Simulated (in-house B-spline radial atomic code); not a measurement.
The calculation used an in-house B-spline radial code at this level: scalar-relativistic (spin-free one-electron X2C) exchange-only LDA (Slater), spin-polarised, spherical fractional occupations, Fermi nucleus, basis-set limit. The occupation of the 5d shell is varied from Re⁴⁺ ([Xe] 4f14 5d3 (high spin)) to Re³⁺ ([Xe] 4f14 5d4 (high spin)), with spherical fractional occupations. Wanted, and plotted below: the total energy less the straight line between the end points, and the eigenvalue of 5d↑ (the dashed line is minus the energy to take the whole electron out).

The curve is convex (below the straight line), with the largest deviation among the points computed, −1.57 eV, at 0.5. The end points differ by 39.5 eV, the energy to take the electron out. The eigenvalue, which is the slope of the energy (Janak's theorem), moves from −45.8 eV at 0 to −33.3 eV at 1; for a straight line it would stay constant, and a parabola would sag by an eighth of this change, scaled to a whole electron, 1.57 eV. Convexity is the mark of the delocalisation error, which puts fractional charges too low; for p, d and f shells the spherical spreading of the fraction adds to it.

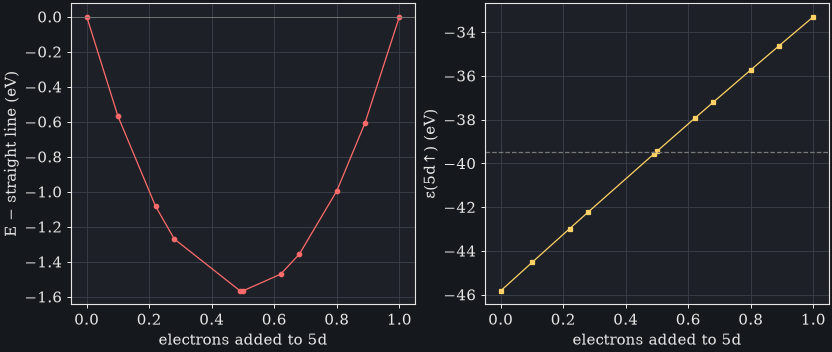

Run times: 11 timed runs behind this took 0.27 to 0.45 s of wall time each (median 0.28 s), on one thread (processor not recorded).
